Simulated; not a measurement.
## Single-point calculation, with input and output: Zn$_{3}$In$_{2}$O$_{6}$

System: Zn$_{3}$In$_{2}$O$_{6}$ (R3m, 11 atoms in the cell).
Method: DFT PBEsol, scalar-relativistic, plane waves, PAW, no spin polarisation.

The structure derives from a Materials Project entry.

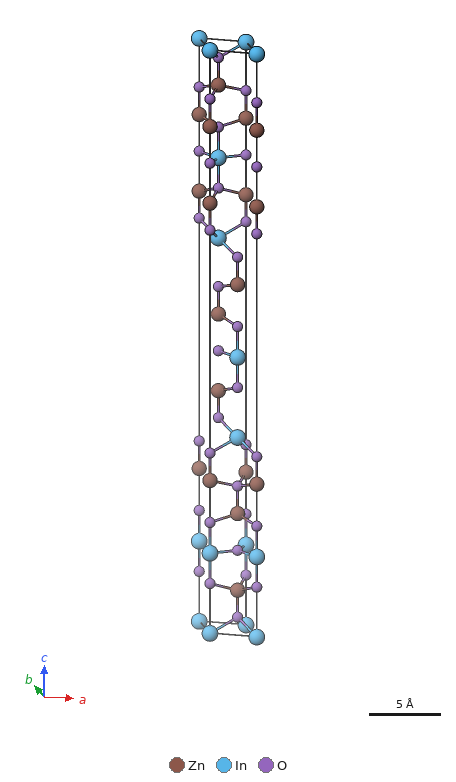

*The structure (ball-and-stick view of the cell 3 times as large as that of the calculation, set on its symmetry axes, seen slightly off an axis). An atom can appear more than once, as a periodic image.*

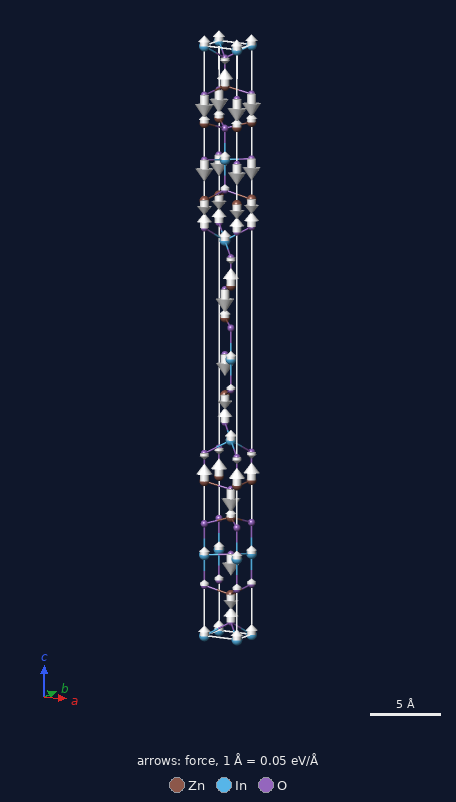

*Forces on the atoms as white arrows (ball-and-stick view of the cell 3 times as large as that of the calculation, set on its symmetry axes, seen slightly off an axis); the smallest are left out.*

The largest act on O7 (0.08 eV/Å); O8 (0.08 eV/Å); Zn2 (0.06 eV/Å); O10 (0.05 eV/Å), among others. Atoms are counted from 1 in the order of the input and aren't labelled in the picture. The geometry is not a stationary point of this energy.

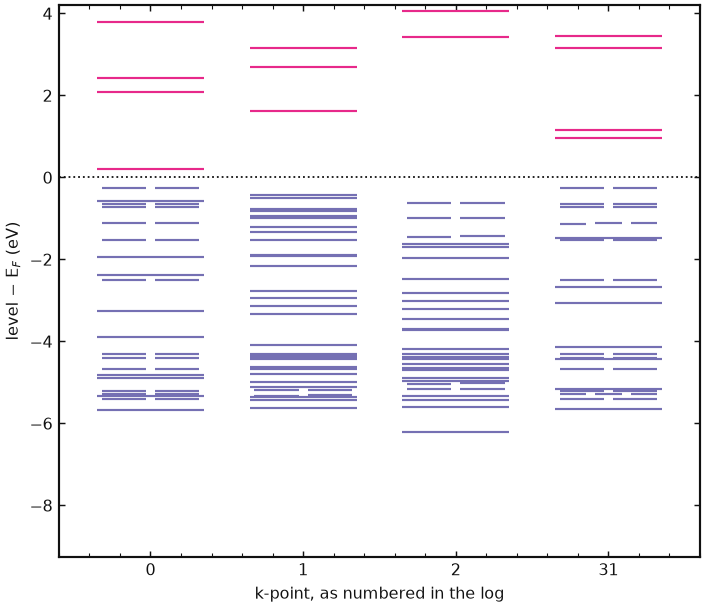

*Kohn–Sham levels near the Fermi level (dotted) at the few k-points that the log prints; levels within 0.02 eV of each other stand side by side.*

Among these points the highest filled and lowest empty levels are 0.45 eV apart, which is the gap on the mesh.

The input and output of the run follow.

## Input file
```yaml
crystal:
  lattice:
    - [1.7283421392, 0.9978587993, 14.1626783675]
    - [-1.7283421392, 0.9978587993, 14.1626783675]
    - [0.0, -1.9957175986, 14.1626783675]
  atoms:
    - { symbol: Zn, position: [0.73736, 0.73736, 0.73736] }
    - { symbol: Zn, position: [0.261564, 0.261564, 0.261564] }
    - { symbol: Zn, position: [0.868774, 0.868774, 0.868774] }
    - { symbol: In, position: [0.999303, 0.999303, 0.999303] }
    - { symbol: In, position: [0.136838, 0.136838, 0.136838] }
    - { symbol: O, position: [0.084947, 0.084947, 0.084947] }
    - { symbol: O, position: [0.916029, 0.916029, 0.916029] }
    - { symbol: O, position: [0.805858, 0.805858, 0.805858] }
    - { symbol: O, position: [0.18958, 0.18958, 0.18958] }
    - { symbol: O, position: [0.691023, 0.691023, 0.691023] }
    - { symbol: O, position: [0.308678, 0.308678, 0.308678] }
basis:
  ecutwfc: 420
kpoints:
  mp_grid: { grid: [6, 6, 6] }
hamiltonian:
  xc: pbesol
scf:
  occupations: { method: gaussian, width: 0.1 }
output:
  forces: true
  stress: true
  eigenvalues: true
```

Launch command:
```bash
dft run input.yaml --threads 2 --pin off --max-ram 5120MiB --backend cpu --events-out ev --progress --plain --runs-dir out
```

## What the program printed
```
basis.fft_grid_basis auto: the FFT boxes are laid along the combinations [[1, 0, -1], [0, 1, -1], [0, 0, 1]] of the cell's own vectors, 3.457, 3.457 and 14.303 Å long. The dense box has 24×24×96 points. Along the cell's own vectors, as sized, it would have 96×96×96, 16.00 times as many. Of the 6 symmetry operations that the crystal satisfies within crystal.symmetry.tolerance (time reversal apart; of a slab, those that keep its plane) the dense box along the cell's own vectors carries 6, and the one as laid loses 4 of those. basis.fft_grid_basis: typed keeps the cell's own vectors: state it where this run's energies or levels are differenced outside the engine with another run's, or held beside a run that keeps those vectors.
Engine: dft, aarch64-unknown-linux-gnu
Pseudopotentials: kind: paw
Pseudopotential: Zn, paw, valence charge 12, recommended cutoff 420 eV (normal), Zn.paw
Pseudopotential: In, paw, valence charge 13, recommended cutoff 420 eV (normal), In.paw
Pseudopotential: O, paw, valence charge 6, recommended cutoff 420 eV (normal), O.paw
Functional definition: PBEsol
  exchange = pbesol_x
  correlation = pbesol_c
Crystal: 11 atoms, lattice volume = 146.553 Å³
Basis set: ecut = 420 eV, 2849 PW (Γ), FFT grids on a1−a3, a2−a3, a3, exchange–correlation on 48×48×192 points (8 copies of the dense FFT grid, shifted against one another)
Bands: 60, of which v1, the nominal top of the filled ones, is band 49 counted from 1 (48 counted from 0)
Symmetry: 6 space group operations
Space group: R3m (ITA 160), of the structure as read, at distance tolerance 5.3e-5 Å
k-points: 32 of 216 (time reversal used)
Non-local potential: Zn, projectors of the file, l = 0: 2, l = 1: 2, l = 2: 3, l = 3: 1
Non-local potential: In, projectors of the file, l = 0: 2, l = 1: 2, l = 2: 2, l = 3: 2
Non-local potential: O, projectors of the file, l = 0: 2, l = 1: 2, l = 2: 1
PAW form: soft (Blöchl's): semilocal exchange-correlation on the pseudo side does not see the compensation charge
PAW frozen core: Zn, regenerated for the run's functional, and the local potential with it (the file was generated under x = pbe(κ = 0.804, μ = 0.2195149727645171), c = pbe(β = 0.06672455060314922))
PAW frozen core: In, regenerated for the run's functional, and the local potential with it (the file was generated under x = pbe(κ = 0.804, μ = 0.2195149727645171), c = pbe(β = 0.06672455060314922))
PAW frozen core: O, regenerated for the run's functional, and the local potential with it (the file was generated under x = pbe(κ = 0.804, μ = 0.2195149727645171), c = pbe(β = 0.06672455060314922))
PAW one-centre angular grid: Zn, 590 points (default); XC on 64 Gauss nodes
PAW one-centre angular grid: In, 590 points (default); XC on 64 Gauss nodes
PAW one-centre angular grid: O, 110 points (default); XC on 64 Gauss nodes
Initial density: superposition of atomic densities (neutral atoms: chi_scale 0, normalization atom), corrected by the library's trained network
Initial wavefunctions: pseudopotential atomic-orbital guess
Functional: x = pbesol(κ = 0.804, μ = 0.12345679012345678), c = pbesol(β = 0.046)
SCF iter   1: F=—  HF=-24259.356285 eV  |F-HF|=—  |Δ(HF+E_count)|=         —  Δρ=1.64e-2  dr2=3.61e-1  ethr=1.77e-3  ⟨swp⟩=6.5  Hψ=7166  notcnv=0  defer=14
preconditioner: auto → Resta (q_TF=auto, 2.551 Å⁻¹)  ε∞=6.0  [insulator: Δε(μ)=0.371 eV  Ē_g=13.590 eV  σ=0.100 eV  W_gap=0.99  n_scr=46 (ndim 8)  ℏωp=30.4 eV  f_vac=0.057  D(μ)=0.01/eV (n_scr^D=0)  ε∞_Penn≈6.0]
SCF iter   2: F=—  HF=-24259.267616 eV  |F-HF|=—  |Δ(HF+E_count)|=   8.87e-2  Δρ=3.22e-3  dr2=1.31e-2  ethr=3.69e-4  ⟨swp⟩=2.4  Hψ=3329  notcnv=0  defer=182
SCF iter   3: F=—  HF=-24259.265630 eV  |F-HF|=—  |Δ(HF+E_count)|=   1.99e-3  Δρ=1.29e-3  dr2=4.69e-3  ethr=1.34e-5  ⟨swp⟩=2.6  Hψ=2950  notcnv=0  defer=86
automatic band count: iteration 3 solves 57 bands in place of 60: the levels show a gap, and the empty bands left out lie too high to hold charge; the band table lists the bands solved (type scf.n_extra_bands for more)
SCF iter   4: F=—  HF=-24259.265324 eV  |F-HF|=—  |Δ(HF+E_count)|=   3.06e-4  Δρ=1.14e-3  dr2=2.00e-3  ethr=4.79e-6  ⟨swp⟩=2.0  Hψ=2498  notcnv=0  defer=86
SCF iter   5: F=—  HF=-24259.264941 eV  |F-HF|=—  |Δ(HF+E_count)|=   3.83e-4  Δρ=2.21e-4  dr2=1.28e-4  ethr=2.04e-6  ⟨swp⟩=2.0  Hψ=3277  notcnv=0  defer=86
SCF iter   6: F=—  HF=-24259.264963 eV  |F-HF|=—  |Δ(HF+E_count)|=   2.20e-5  Δρ=9.88e-5  dr2=1.80e-5  ethr=1.31e-7  ⟨swp⟩=2.0  Hψ=3132  notcnv=0  defer=86
SCF iter   7: F=—  HF=-24259.264944 eV  |F-HF|=—  |Δ(HF+E_count)|=   1.94e-5  Δρ=5.86e-5  dr2=3.96e-6  ethr=1.84e-8  ⟨swp⟩=2.0  Hψ=2882  notcnv=0  defer=86
SCF iter   8: F=—  HF=-24259.264945 eV  |F-HF|=—  |Δ(HF+E_count)|=   1.43e-6  Δρ=1.76e-5  dr2=4.28e-7  ethr=4.04e-9  ⟨swp⟩=2.0  Hψ=2833  notcnv=0  defer=86
SCF iter   9: F=-24259.264945 eV  HF=-24259.264945 eV  |F-HF|=3.98e-8  |Δ(HF+E_count)|=   2.26e-7  Δρ=8.07e-6  dr2=8.83e-8  ethr=1.02e-10  ⟨swp⟩=10.7  Hψ=7584  notcnv=0
SCF 1 converged in 9 iterations: F = -24259.264945 eV  dr2 = 8.83e-8
  greatest PAW one-centre occupation: 0.990 electrons in one spin orbital (limit 2), on the In atom at site 4 (counted from 0), in its partial waves of l = 2
SCF converged after 9 iterations
Free energy (F): -24259.264945 eV
Harris-Foulkes:  -24259.264945 eV  (|F-HF|=3.98e-8)
Internal energy: -24259.264934 eV  (E = F + TS)
E sigma→0 (E₀):  -24259.264940 eV
Entropy (-TS):   -0.000012 eV (-0.001 meV/atom)
Fermi energy:    7.194200 eV
--- Per-component energies (eV) ---
  E_band       = 5.562096
  E_kinetic    = 1921.377752
  E_local      = -9394.157496  (includes V_loc(G=0)·N_el)
  E_nonlocal   = 2897.190011
  E_hartree    = 3767.492429
  E_xc         = -1260.640701
  E_vxc        = -905.561707  (∫ρ·V_xc dr)
  E_paw        = -14479.403920  (= ΣΔE_a)
  E_vpaw       = -2048.287481  (= ΣTr[D̂ρ^β])
  E_aug_tail   = 0.013384  (compensation charges beyond the density's cutoff)
  E_ewald      = -7714.211990
  E_core_change = 3.075597  (= ΣΔE_core)
  E_smearing   = -0.000012  (= −TS)
  E_closure    = -0.000000  (closes the sum)
  Σ components = -24259.264945   (vs F -24259.264945, Δ=0.00e0)
--- Forces (eV/Å), atoms counted from 1 ---
  atom   1  Zn     0.00000000    -0.00000000    -0.05288561
  atom   2  Zn     0.00000000     0.00000000     0.06398947
  atom   3  Zn     0.00000000    -0.00000000     0.03185141
  atom   4  In     0.00000000    -0.00000000     0.03871387
  atom   5  In     0.00000000     0.00000000     0.02989771
  atom   6  O      0.00000000    -0.00000000     0.02126971
  atom   7  O      0.00000000     0.00000000    -0.08410922
  atom   8  O      0.00000000     0.00000000    -0.07747422
  atom   9  O      0.00000000    -0.00000000    -0.00223168
  atom  10  O      0.00000000     0.00000000     0.05419924
  atom  11  O      0.00000000     0.00000000    -0.02318669
  max |Σ_I F_I| component: 3.40e-5 eV/Å
--- Stress (GPa, compression-positive) ---
       -6.261679       0.000000       0.000000
        0.000000      -6.261679      -0.000000
        0.000000      -0.000000      -6.316143
  P = ⅓ Tr σ = -6.2798 GPa (-62.798 kbar)
--- Band table (eV; the first three rows and the last of 32) ---
  k-point 0: bands = ["-12.0737", "-10.4170", "-10.0425", "-9.9229", "-9.5643", "-9.2674", "-6.7239", "-6.7239", "-5.8679", "-5.8679", "-5.6535", "-5.6535", "-5.5640", "-5.3870", "-5.3870", "-5.2000", "1.5299", "1.7961", "1.7961", "1.8560", "1.9219", "1.9219", "1.9893", "1.9893", "2.3009", "2.3844", "2.5283", "2.5283", "2.7871", "2.7871", "2.8896", "2.8896", "3.3069", "3.9269", "4.6943", "4.6943", "4.8207", "5.2481", "5.6653", "5.6653", "6.0717", "6.0717", "6.4840", "6.4840", "6.5471", "6.5471", "6.6177", "6.9455", "6.9455", "7.3922", "9.2698", "9.6305", "10.9789", "11.4363", "12.2946", "16.0521", "16.3019"]
  k-point 1: bands = ["-11.9802", "-10.2659", "-9.9739", "-9.8312", "-9.5257", "-9.3743", "-6.6219", "-6.5975", "-5.9288", "-5.8766", "-5.5970", "-5.5402", "-5.4868", "-5.3832", "-5.3346", "-5.1796", "1.5722", "1.7541", "1.8280", "1.8656", "1.8771", "2.0046", "2.0196", "2.0868", "2.2033", "2.3944", "2.5244", "2.5704", "2.7569", "2.7815", "2.8319", "2.8898", "3.1171", "3.8693", "4.0508", "4.2623", "4.4284", "5.0243", "5.2760", "5.3065", "5.6768", "5.8658", "5.9927", "6.2043", "6.2548", "6.3711", "6.4340", "6.6970", "6.7704", "8.8164", "9.8835", "10.3564", "11.5885", "12.1364", "13.0801", "15.5740", "15.7965"]
  k-point 2: bands = ["-11.8071", "-9.9711", "-9.8323", "-9.6743", "-9.5548", "-9.3823", "-6.3262", "-6.2515", "-6.0445", "-5.8937", "-5.5575", "-5.5451", "-5.4162", "-5.3073", "-5.2059", "-4.9130", "0.9744", "1.5907", "1.7735", "1.8648", "2.0309", "2.0420", "2.1592", "2.1673", "2.2395", "2.3075", "2.4973", "2.5470", "2.6509", "2.7681", "2.8138", "2.8874", "2.9985", "3.4714", "3.4948", "3.7350", "3.9760", "4.1783", "4.3676", "4.7160", "5.2398", "5.4927", "5.5724", "5.7389", "5.7565", "6.1959", "6.2149", "6.5714", "6.5773", "10.6091", "11.2575", "11.6073", "12.3883", "13.0648", "14.0162", "14.5207", "14.8840"]
  k-point 31: bands = ["-12.0737", "-10.4144", "-10.0752", "-9.8725", "-9.5933", "-9.2587", "-6.7239", "-6.7239", "-5.8679", "-5.8679", "-5.6535", "-5.6535", "-5.5643", "-5.3870", "-5.3870", "-5.1997", "1.5494", "1.7961", "1.7961", "1.9043", "1.9219", "1.9219", "1.9893", "1.9893", "2.0236", "2.5283", "2.5283", "2.7642", "2.7870", "2.7870", "2.8897", "2.8897", "3.0515", "4.1377", "4.5145", "4.6942", "4.6942", "5.6666", "5.6666", "5.7203", "6.0640", "6.0708", "6.0708", "6.4757", "6.4757", "6.5564", "6.5564", "6.9447", "6.9447", "8.1453", "8.3565", "10.3600", "10.6421", "11.4429", "12.3157", "16.0911", "16.1766"]
```

## Key numbers

```csv
quantity,value
outcome,converged
space group (tolerance 0.01 Å),R3m (160)
electrons treated,98
free energy,−24259.2649 eV
Fermi energy,7.194 eV
gap on the k-point mesh,0.45 eV
pressure,−6.28 GPa
largest force (length of the vector),0.084 eV/Å
hardware,"2 threads of Arm Neoverse V2, 24 GiB of memory available, shared host"
wall time,12 s (CPU time 25 s)
peak memory,0.51 GiB
```

## Remarks

The cell is under a tension of 6.3 GPa at this level, so it is not at its equilibrium volume.
